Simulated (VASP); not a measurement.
# GaN: structure and properties in VASP

What structure does GaN take at this level, and what are its properties? The steps: full relaxation (r2SCAN + rVV10), density, ELF and potential (r2SCAN + rVV10), band structure (r2SCAN + rVV10), density of states (r2SCAN + rVV10), electric field gradients (r2SCAN + rVV10), volume scan with r2SCAN + rVV10 and fit for r2SCAN + rVV10. The start is a computed cell from the Materials Project.

Main program and level: VASP 6.6.1; r2SCAN with rVV10; plane waves and PAW (Ga_d, N).

## 1. Starting point

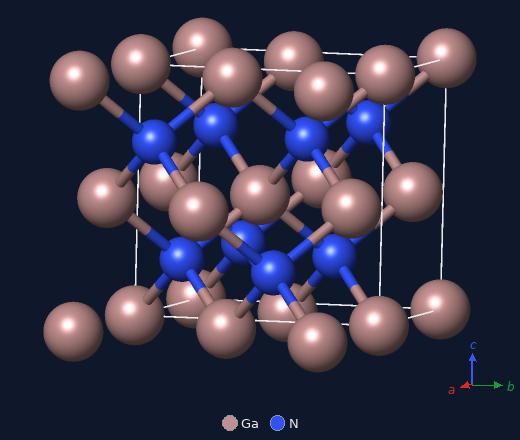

The starting structure, seen slightly off an axis (gallium pink, nitrogen blue). 2×1×1 cells are drawn. This picture shows the conventional cell, with its axes. Bonds to atoms that aren't drawn are left out. Some periodic images of atoms are drawn too.

Coordinates:

```cif
data_structure
_symmetry_space_group_name_H-M 'F-43m'
_symmetry_Int_Tables_number 216
_cell_length_a 4.5070
_cell_length_b 4.5070
_cell_length_c 4.5070
_cell_angle_alpha 90.000
_cell_angle_beta 90.000
_cell_angle_gamma 90.000
_cell_volume 91.55
loop_
_atom_site_label
_atom_site_type_symbol
_atom_site_symmetry_multiplicity
_atom_site_Wyckoff_symbol
_atom_site_fract_x
_atom_site_fract_y
_atom_site_fract_z
_atom_site_occupancy
Ga1 Ga 4 a 0.00000 0.00000 0.00000 1
N1 N 4 c 0.25000 0.25000 0.25000 1
```

## 2. Full relaxation (r2SCAN + rVV10)

Properties are meant for the cell that this level of theory prefers, so cell and atoms are relaxed first (ISIF = 3) until forces and stress are small; EDIFFG sets the threshold. r2SCAN adds the kinetic-energy density, costs more than a GGA and is run with LASPH. LUSE_VDW switches on a nonlocal correlation term for dispersion.

Contents of INCAR:

```
SYSTEM = GaN
PREC = Accurate
ENCUT = 520
EDIFF = 1E-06
NELM = 100
ISMEAR = 0
SIGMA = 0.05
LREAL = .FALSE.
ALGO = Normal
METAGGA = R2SCAN
LUSE_VDW = .TRUE.
IVDW_NL = 2
BPARAM = 11.95
CPARAM = 0.0093
LASPH = .TRUE.
NBANDS = 15
LORBIT = 11
LWAVE = .FALSE.
LCHARG = .FALSE.
KPAR = 2
IBRION = 2
NSW = 60
ISIF = 3
EDIFFG = -0.01
```

Contents of POSCAR:

```
GaN
1.0
    0.0000000000      2.2535006075      2.2535006075
    2.2535006075      0.0000000000      2.2535006075
    2.2535006075      2.2535006075      0.0000000000
Ga N
1 1
Direct
    0.0000000000      0.0000000000      0.0000000000
    0.7500000000      0.7500000000      0.7500000000
```

Contents of KPOINTS:

```
Automatic mesh
0
Gamma
7 7 7
0 0 0
```

PAW data sets: Ga_d and N (PBE family, release 64).

The run is started by

```console
$ mpirun -np 2 vasp_std
```

Output:

```text
[banner, memory and clock lines left out]
running    2 mpi-ranks, on    1 nodes
 distrk:  each k-point on    1 cores,    2 groups
 distr:  one band on    1 cores,    1 groups

 POSCAR found type information on POSCAR GaN
 POSCAR found :  2 types and       2 ions
|                                                                             |
|               ----> ADVICE to this user running VASP <----                  |
|                                                                             |
|     You have switched on vdW-DFT.                                           |
|     This routine was written and supplied by Jiri Klimes. We recommend      |
|     that you carefully read and cite the following publications:            |
|       J. Klimes, D.R. Bowler, A. Michelides                                 |
|          J. Phys.: Cond Matt. 22 022201 (2010)                              |
|       J. Klimes, D.R. Bowler, A. Michelides                                 |
|          Phys. Rev. B. 83, 195131 (2011)                                    |
|     and references therein.                                                 |
|                                                                             |

|                                                                             |
|               ----> ADVICE to this user running VASP <----                  |
|                                                                             |
|     You enforced a specific xc type in the INCAR file but a different       |
|     [... a line on the potential file left out ...]
|     I HOPE YOU KNOW WHAT YOU ARE DOING!                                     |
|                                                                             |

 LDA part: xc-table for (None), standard interpolation
 POSCAR, INCAR and KPOINTS ok, starting setup
 FFT: planning ... GRIDC
 FFT: planning ... GRID_SOFT
 FFT: planning ... GRID
 WAVECAR not read
 entering main loop
       N       E                     dE             d eps       ncg     rms          rms(c)
Total rVV10 correction in eV:      0.4627120    19.3421240
Total rVV10 correction in eV:      0.4627120    19.3421240
DAV:   1     0.751185941585E+02    0.75119E+02   -0.97212E+03   664   0.224E+03
DAV:   2    -0.200014114641E+02   -0.95120E+02   -0.88994E+02   684   0.349E+02
DAV:   3    -0.262187439765E+02   -0.62173E+01   -0.61968E+01   663   0.773E+01
DAV:   4    -0.262947533208E+02   -0.76009E-01   -0.75997E-01   793   0.947E+00
DAV:   5    -0.262958080634E+02   -0.10547E-02   -0.10547E-02   705   0.962E-01    0.711E+00
Total rVV10 correction in eV:      0.4825612    19.3421245
Total rVV10 correction in eV:      0.4825612    19.3421245
DAV:   6    -0.213184455525E+02    0.49774E+01   -0.37128E+00   893   0.435E+01    0.247E+00
Total rVV10 correction in eV:      0.4881471    19.3421244
Total rVV10 correction in eV:      0.4881471    19.3421244
DAV:   7    -0.213916101171E+02   -0.73165E-01   -0.42490E-01   663   0.740E+00    0.172E+00
Total rVV10 correction in eV:      0.4940144    19.3421244
Total rVV10 correction in eV:      0.4940144    19.3421244
DAV:   8    -0.214009355548E+02   -0.93254E-02   -0.36772E-02   801   0.506E+00    0.220E-01
Total rVV10 correction in eV:      0.4953742    19.3421244
Total rVV10 correction in eV:      0.4953742    19.3421244
DAV:   9    -0.213996363230E+02    0.12992E-02   -0.12398E-02   853   0.297E+00    0.141E-01
Total rVV10 correction in eV:      0.4953857    19.3421244
Total rVV10 correction in eV:      0.4953857    19.3421244
DAV:  10    -0.213997549364E+02   -0.11861E-03   -0.85807E-04   705   0.271E-01    0.153E-01
Total rVV10 correction in eV:      0.4953678    19.3421244
Total rVV10 correction in eV:      0.4953678    19.3421244
DAV:  11    -0.213998511816E+02   -0.96245E-04   -0.93453E-05   908   0.325E-01    0.110E-01
Total rVV10 correction in eV:      0.4953939    19.3421244
Total rVV10 correction in eV:      0.4953939    19.3421244
DAV:  12    -0.213997892060E+02    0.61976E-04   -0.13351E-04   738   0.133E-01    0.476E-02
Total rVV10 correction in eV:      0.4953973    19.3421244
Total rVV10 correction in eV:      0.4953973    19.3421244
DAV:  13    -0.213997874353E+02    0.17707E-05   -0.11504E-05   733   0.312E-02    0.459E-02
Total rVV10 correction in eV:      0.4954124    19.3421244
Total rVV10 correction in eV:      0.4954124    19.3421244
DAV:  14    -0.213997838018E+02    0.36335E-05   -0.83468E-07   538   0.354E-02    0.434E-02
Total rVV10 correction in eV:      0.4954796    19.3421244
Total rVV10 correction in eV:      0.4954796    19.3421244
DAV:  15    -0.213997670075E+02    0.16794E-04   -0.18007E-05   842   0.921E-02    0.295E-02
Total rVV10 correction in eV:      0.4955112    19.3421244
Total rVV10 correction in eV:      0.4955112    19.3421244
DAV:  16    -0.213997610993E+02    0.59082E-05   -0.72324E-06   842   0.427E-02    0.250E-02
Total rVV10 correction in eV:      0.4955280    19.3421244
Total rVV10 correction in eV:      0.4955280    19.3421244
DAV:  17    -0.213997583509E+02    0.27484E-05   -0.19689E-06   563   0.195E-02    0.213E-02
Total rVV10 correction in eV:      0.4955416    19.3421244
Total rVV10 correction in eV:      0.4955416    19.3421244
DAV:  18    -0.213997569439E+02    0.14071E-05   -0.61555E-07   437   0.126E-02    0.177E-02
Total rVV10 correction in eV:      0.4955545    19.3421244
Total rVV10 correction in eV:      0.4955545    19.3421244
DAV:  19    -0.213997556672E+02    0.12767E-05   -0.52318E-07   391   0.108E-02    0.138E-02
Total rVV10 correction in eV:      0.4955602    19.3421244
Total rVV10 correction in eV:      0.4955602    19.3421244
DAV:  20    -0.213997551426E+02    0.52458E-06   -0.27057E-07   363   0.547E-03
Total rVV10 correction in eV:      0.4955690    19.3421244
Total rVV10 correction in eV:      0.4955690    19.3421244
Total rVV10 correction in eV:      0.4955622    19.3421244
Total rVV10 correction in eV:      0.4955622    19.3421244
   1 F= -.21399755E+02 E0= -.21399755E+02  d E =-.213998E+02
 curvature:   0.00 expect dE= 0.000E+00 dE for cont linesearch  0.000E+00
 trial: gam= 0.00000 g(F)=  0.614E-43 g(S)=  0.289E-02 ort = 0.000E+00 (trialstep = 0.100E+01)
 search vector abs. value=  0.289E-02
 bond charge predicted
       N       E                     dE             d eps       ncg     rms          rms(c)
Total rVV10 correction in eV:      0.4958002    19.3421244
Total rVV10 correction in eV:      0.4958002    19.3421244
DAV:   1    -0.214304814874E+02   -0.30726E-01   -0.34571E-01   698   0.155E+01    0.107E+00
Total rVV10 correction in eV:      0.4937585    19.3421254
Total rVV10 correction in eV:      0.4937585    19.3421254
DAV:   2    -0.214065482394E+02    0.23933E-01   -0.30643E-02   754   0.556E+00    0.490E-01
Total rVV10 correction in eV:      0.4929421    19.3421254
Total rVV10 correction in eV:      0.4929421    19.3421254
DAV:   3    -0.214005485198E+02    0.59997E-02   -0.52913E-03   712   0.287E+00    0.124E-01
Total rVV10 correction in eV:      0.4928617    19.3421254
Total rVV10 correction in eV:      0.4928617    19.3421254
DAV:   4    -0.213998519661E+02    0.69655E-03   -0.75108E-04   764   0.345E-01    0.270E-02
Total rVV10 correction in eV:      0.4928767    19.3421254
Total rVV10 correction in eV:      0.4928767    19.3421254
DAV:   5    -0.213998012792E+02    0.50687E-04   -0.48880E-05   783   0.121E-01    0.142E-02
Total rVV10 correction in eV:      0.4928680    19.3421254
Total rVV10 correction in eV:      0.4928680    19.3421254
DAV:   6    -0.213997939860E+02    0.72932E-05   -0.23785E-06   566   0.235E-02    0.413E-03
Total rVV10 correction in eV:      0.4928612    19.3421254
Total rVV10 correction in eV:      0.4928612    19.3421254
DAV:   7    -0.213997908332E+02    0.31528E-05   -0.77627E-07   377   0.166E-02    0.426E-04
Total rVV10 correction in eV:      0.4928592    19.3421254
Total rVV10 correction in eV:      0.4928592    19.3421254
DAV:   8    -0.213997905498E+02    0.28334E-06   -0.12895E-07   335   0.428E-03
Total rVV10 correction in eV:      0.4928618    19.3421254
Total rVV10 correction in eV:      0.4928618    19.3421254
Total rVV10 correction in eV:      0.4928602    19.3421254
Total rVV10 correction in eV:      0.4928602    19.3421254
   2 F= -.21399791E+02 E0= -.21399791E+02  d E =-.354072E-04
 trial-energy change:   -0.000035  1 .order    0.000076   -0.002889    0.003040
 step:   0.5153(harm=  0.4872)  dis= 0.00000  next Energy=   -21.400515 (dE=-0.760E-03)
 bond charge predicted
       N       E                     dE             d eps       ncg     rms          rms(c)
Total rVV10 correction in eV:      0.4927449    19.3421254
Total rVV10 correction in eV:      0.4927449    19.3421254
DAV:   1    -0.214077182970E+02   -0.79275E-02   -0.82530E-02   698   0.769E+00    0.514E-01
Total rVV10 correction in eV:      0.4937254    19.3421250
Total rVV10 correction in eV:      0.4937254    19.3421250
DAV:   2    -0.214021558715E+02    0.55624E-02   -0.70389E-03   754   0.265E+00    0.238E-01
Total rVV10 correction in eV:      0.4941362    19.3421250
Total rVV10 correction in eV:      0.4941362    19.3421250
DAV:   3    -0.214006902314E+02    0.14656E-02   -0.13161E-03   705   0.145E+00    0.582E-02
Total rVV10 correction in eV:      0.4941783    19.3421250
Total rVV10 correction in eV:      0.4941783    19.3421250
DAV:   4    -0.214005269498E+02    0.16328E-03   -0.18091E-04   780   0.163E-01    0.151E-02
Total rVV10 correction in eV:      0.4941726    19.3421250
Total rVV10 correction in eV:      0.4941726    19.3421250
DAV:   5    -0.214005145346E+02    0.12415E-04   -0.10220E-05   775   0.579E-02    0.806E-03
Total rVV10 correction in eV:      0.4941764    19.3421250
Total rVV10 correction in eV:      0.4941764    19.3421250
DAV:   6    -0.214005163350E+02   -0.18005E-05   -0.76369E-07   405   0.136E-02    0.252E-03
Total rVV10 correction in eV:      0.4941799    19.3421250
Total rVV10 correction in eV:      0.4941799    19.3421250
DAV:   7    -0.214005179739E+02   -0.16389E-05   -0.21127E-07   342   0.815E-03    0.273E-04
Total rVV10 correction in eV:      0.4941813    19.3421250
Total rVV10 correction in eV:      0.4941813    19.3421250
DAV:   8    -0.214005182438E+02   -0.26987E-06   -0.41371E-08   321   0.256E-03
Total rVV10 correction in eV:      0.4941793    19.3421250
Total rVV10 correction in eV:      0.4941793    19.3421250
Total rVV10 correction in eV:      0.4941804    19.3421250
Total rVV10 correction in eV:      0.4941804    19.3421250
   3 F= -.21400518E+02 E0= -.21400518E+02  d E =-.763101E-03
 curvature:  -0.24 expect dE=-0.851E-06 dE for cont linesearch -0.851E-06
 trial: gam= 0.00000 g(F)=  0.765E-44 g(S)=  0.350E-05 ort =-0.101E-03 (trialstep = 0.903E+00)
 search vector abs. value=  0.350E-05
 reached required accuracy - stopping structural energy minimisation
```

It took 57 s on 2 MPI ranks of Intel Xeon 6975P-C (Granite Rapids), shared host; peak memory 0.4 GiB; 1.8 min of CPU time.

The logs omit lines about the potential files and the build; timing stands in the text.

Parts of OUTCAR (step 2):

```text
ion  position               nearest neighbor table
   1  0.000  0.000  0.000-   2 1.95   2 1.95   2 1.95   2 1.95
   2  0.750  0.750  0.750-   1 1.95   1 1.95   1 1.95   1 1.95

  LATTYP: Found a face centered cubic cell.
 ALAT       =     4.5070012150

 Subroutine GETGRP returns: Found 24 space group operations
 (whereof 24 operations were pure point group operations)

The static configuration has the point symmetry T_d .

 Found     20 irreducible k-points:

   k-points           NKPTS =     20   k-points in BZ     NKDIM =     20   number of bands    NBANDS=     15

   dimension x,y,z NGX =    24 NGY =   24 NGZ =   24
   dimension x,y,z NGXF=    48 NGYF=   48 NGZF=   48

   ENCUT  =  520.0 eV  38.22 Ry    6.18 a.u.   5.93  5.93  5.93*2*pi/ulx,y,z

   NELECT =      18.0000    total number of electrons

 k-points in reciprocal lattice and weights: Automatic mesh
   0.00000000  0.00000000  0.00000000       0.003
   0.14285714  0.00000000  0.00000000       0.023
   0.28571429  0.00000000  0.00000000       0.023
   0.42857143  0.00000000  0.00000000       0.023
   0.14285714  0.14285714  0.00000000       0.017
   0.28571429  0.14285714  0.00000000       0.070
   0.42857143  0.14285714  0.00000000       0.070
  -0.42857143  0.14285714  0.00000000       0.070
  -0.28571429  0.14285714  0.00000000       0.070
[...]
-0.42857143  0.42857143  0.14285714       0.070
  -0.28571429  0.42857143  0.14285714       0.070

 average (electrostatic) potential at core
       1 -68.2109       2 -64.9328

 E-fermi :   5.3725

 k-point     1 :       0.0000    0.0000    0.0000
  band No.  band energies     occupation
    ...
      5      -8.3712      2.00000
      6      -8.3712      2.00000
      7       5.0853      2.00000
      8       5.0853      2.00000
      9       5.0853      2.00000
     10       7.2190      0.00000
     11      16.1197      0.00000
     12      16.1198      0.00000
     13      16.1198      0.00000
     14      23.6721      0.00000
    ...

 k-point     2 :       0.1429    0.0000    0.0000
  band No.  band energies     occupation
    ...
      5      -8.3729      2.00000
      6      -8.3728      2.00000
      7       3.2149      2.00000
      8       4.8709      2.00000
      9       4.8709      2.00000
     10       8.5914      0.00000
     11      15.2500      0.00000
     12      16.4240      0.00000
     13      16.4241      0.00000
     14      22.9132      0.00000
    ...

 k-point     3 :       0.2857    0.0000    0.0000
  band No.  band energies     occupation
    ...
      5      -8.3608      2.00000
      6      -8.2283      2.00000
      7       0.4392      2.00000
      8       4.4351      2.00000
      9       4.4351      2.00000
     10       9.8744      0.00000
     11      14.4716      0.00000
     12      16.5266      0.00000
     13      16.5267      0.00000
     14      21.6828      0.00000
    ...

  Total        0.0069578      0.0069578      0.0069578      0.0000000     -0.0000000      0.0000000
  in kB        0.4907020      0.4907020      0.4907020      0.0000000     -0.0000000      0.0000000
  external PRESSURE =       0.4907020 kB  Pullay stress =       0.0000000 kB

  energy-cutoff  :      520.00
  volume of cell :       22.72
      direct lattice vectors                 reciprocal lattice vectors
    -0.000000000  2.247903702  2.247903702    -0.222429457  0.222429457  0.222429457
     2.247903702  0.000000000  2.247903702     0.222429457 -0.222429457  0.222429457
     2.247903702  2.247903702 -0.000000000     0.222429457  0.222429457 -0.222429457

 POSITION                                       TOTAL-FORCE (eV/Angst)
 -----------------------------------------------------------------------------------
      0.00000      0.00000      0.00000         0.000000     -0.000000      0.000000
      3.37186      3.37186      3.37186        -0.000000      0.000000     -0.000000
 -----------------------------------------------------------------------------------
    total drift:                               -0.000008     -0.000008     -0.000008

  FREE ENERGIE OF THE ION-ELECTRON SYSTEM (eV)
  ---------------------------------------------------
  free  energy   TOTEN  =       -21.4005182438 eV

  energy  without entropy=      -21.4005182438  energy(sigma->0) =      -21.40051824

 reached required accuracy - stopping structural energy minimisation

 total charge
# of ion       s       p       d       tot
------------------------------------------
    1        0.757   0.887  10.193  11.838
    2        1.231   2.543   0.000   3.774
--------------------------------------------------
tot          1.989   3.431  10.193  15.613

[... 3 further parts left out ...]
```

CONTCAR:

```
GaN
   1.00000000000000
    -0.0000000000000000    2.2479037018342845    2.2479037018342845
     2.2479037018342845    0.0000000000000000    2.2479037018342845
     2.2479037018342845    2.2479037018342845   -0.0000000000000000
  Ga              N
     1     1
Direct
     0.0000000000000000    0.0000000000000000    0.0000000000000000
     0.7500000000000000    0.7500000000000000    0.7500000000000000
```

The gap is read on the k-mesh alone, so it is an upper bound where the band edges lie off the mesh. The PAW data sets were made with PBE, which is usual practice but a small mismatch for other functionals. The run keeps the 24 symmetry operations of its start, so it cannot find a distortion of lower symmetry.

The steps of the relaxation:

```csv
step,energy less that of the first step (eV),largest force (eV/Å),pressure (GPa),volume (Å³)
1,0.0000,0.0000,-1.40,22.89
2,0.0000,0.0000,1.49,22.56
3,-0.0008,0.0000,0.05,22.72
```

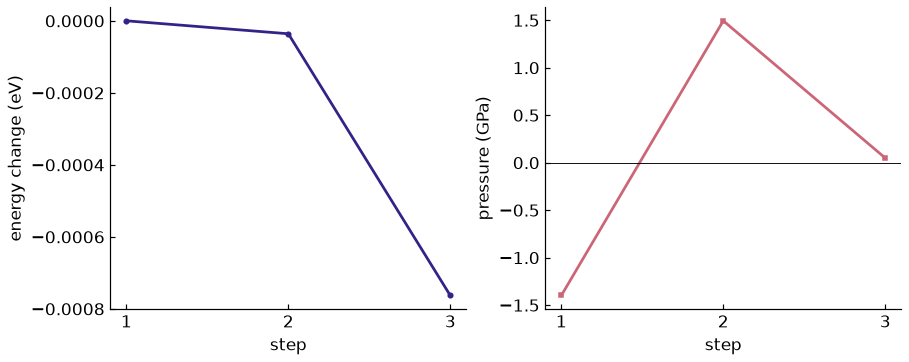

Energy and pressure along the relaxation.

```
conventional cell, symmetrised  before  after  change
                         a (Å)   4.507  4.496  -0.2 %
                         b (Å)   4.507  4.496  -0.2 %
                         c (Å)   4.507  4.496  -0.2 %
              volume (Å³/atom)   11.44  11.36  -0.7 %
```

The relaxed structure:

```cif
data_structure
_symmetry_space_group_name_H-M 'P 1'
_symmetry_Int_Tables_number 1
_cell_length_a 3.1790
_cell_length_b 3.1790
_cell_length_c 3.1790
_cell_angle_alpha 60.000
_cell_angle_beta 60.000
_cell_angle_gamma 60.000
_cell_volume 22.72
loop_
_atom_site_label
_atom_site_type_symbol
_atom_site_fract_x
_atom_site_fract_y
_atom_site_fract_z
_atom_site_occupancy
Ga1 Ga 0.00000 0.00000 0.00000 1
N2 N 0.75000 0.75000 0.75000 1
```

Numbers from this step:

```yaml
electrons: 18
bands: 15
irreducible_k_points: 20
symmetry_operations: 24
free_energy_toten: -21.40 eV
fermi_energy: 5.372 eV
pressure: 0.04907 GPa
metallic: no
valence_top_at_k: 0, 0, 0
conduction_bottom_at_k: 0, 0, 0
least_direct_gap_at_k: 0, 0, 0
scf_cycles_over_all_ionic_steps: 36
gap_on_the_k_mesh: 2.134 eV
least_direct_gap_on_the_k_mesh: 2.134 eV
```

It ends with forces that vanish by symmetry and a pressure of 0.05 GPa.

(Part 1 of 5 ends here.)

[Lines on the potential files, build, host, timing and source positions are cut from VASP's logs without a mark.]

[Logs are printed without paths, hosts, clocks, repeated set-up lines and the standing remarks that a program may print on its own settings, such as how far it seeks lower states.]

[Hosts, paths, dates, database ids (printed as entryN), source tags and the programs' standing remarks are cut or masked in the printed files.]

[A measured line is paired with the nearest computed mode of its activity, which favours agreement.]

[In band tables of VASP the shares of atoms and orbitals are scaled to a sum of 1 inside the atoms' spheres.]
